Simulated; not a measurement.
## Electronic structure of SrCo2P2 in real space

The calculation's input:

```
crystal:
  lattice:
    - [-1.8256639767, 1.8256639767, 5.1981345231]
    - [1.8256639767, -1.8256639767, 5.1981345231]
    - [1.8256639767, 1.8256639767, -5.1981345231]
  atoms:
    - { symbol: Sr, position: [0.0, 0.0, 0.0] }
    - { symbol: Co, position: [0.75, 0.25, 0.5] }
    - { symbol: Co, position: [0.25, 0.75, 0.5] }
    - { symbol: P, position: [0.3619756295, 0.3619756295, 0.0] }
    - { symbol: P, position: [0.6380243705, 0.6380243705, 0.0] }
scf:
  occupations: { method: gaussian, width: 0.05 }
output:
  forces: true
  stress: true
  write_density: true
  write_potential: true
  elf: true
  volumetric_format: npy
hamiltonian:
  xc: pbe
relax:
  f_tol: 0.01
  cell: { stress_tol: 0.05, p_target: 30 }
kpoints:
  mp_grid: { grid: [12, 12, 12] }
```

Command:

```sh
dft run input.yaml --threads 8 --pin off --max-ram 16384MiB --backend cpu --events-out ev --progress --plain --runs-dir out
```

Below, planes, directions and counts refer to the conventional cell (a = 3.71 Å, b = 3.71 Å, c = 9.22 Å, α = 90.00°, β = 90.00°, γ = 90.00°).

The fields are those of the relaxed geometry.

Space group I4/mmm; computed pressure about 30 GPa in this cell; computed without spin polarisation.

Method: DFT PBE, scalar-relativistic, plane waves, PAW.

Core electrons are frozen (PAW), and the valence fields are smoothed inside the atomic spheres.

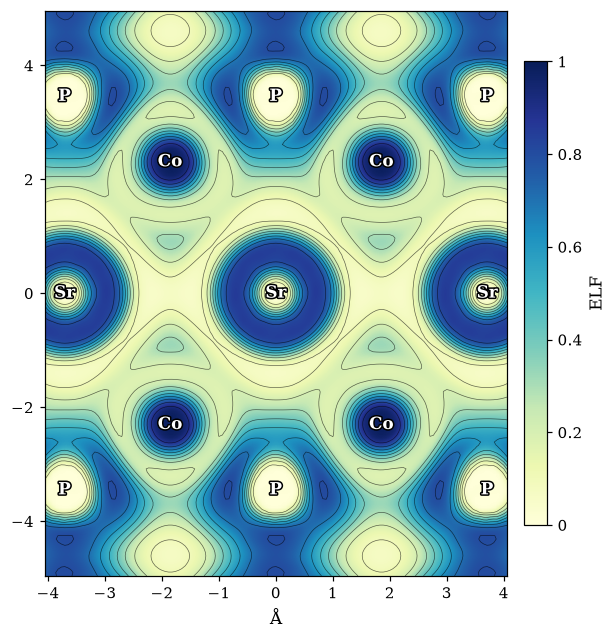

Figure 1. ELF on the (010) plane of the conventional cell.

> Read the bonding off the picture.

- The section cuts through Sr, Co and P sites.
- Co–P (2.18 Å): the ELF peaks at about 0.75 in the valence shell of P, 0.8 Å from its nucleus, and is about 0.45 at the midpoint.
- Sr–Co (2.96 Å): the ELF is about 0.10 at the midpoint; no shared electron pair shows on this line.
- The features right at Sr and Co lie inside the PAW spheres, where the map follows smoothed inner orbitals and isn't to be read closely.

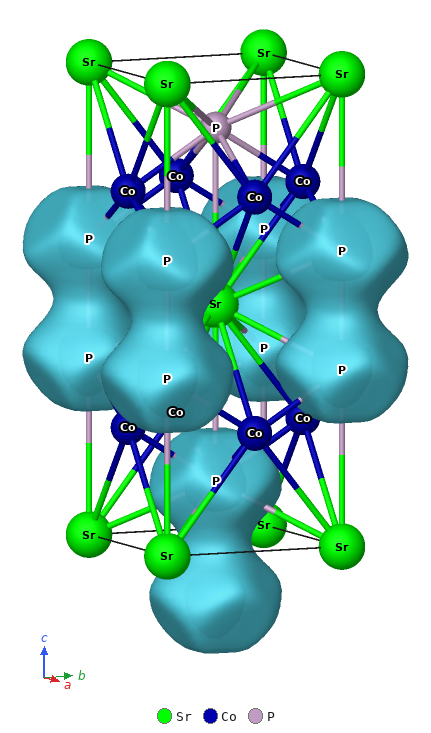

Figure 2. Isosurface of the electron localisation function at 0.55 (cyan), seen at an oblique angle. Only the valence region is drawn (cores and ρ < 0.01 e/Å³ removed). Sticks mark near contacts.

> Describe the localisation domains.

The surface consists of two regions between bonded P–P atoms, counted in one cell of 10 atoms. Regions shared between cells count once. Profiles from the grid: P–P (2.32 Å): the ELF peaks at about 0.80 between the atoms.

> Does the calculation give a band gap?

It is gapless in this calculation (a metal or semimetal).

Cost: the PBE cell relaxation behind this (5 atoms in its input) took 28 s on 8 threads of Arm Neoverse V1, with a peak memory of 0.69 GiB. The host was shared, so the time is rough. The program was a development build.
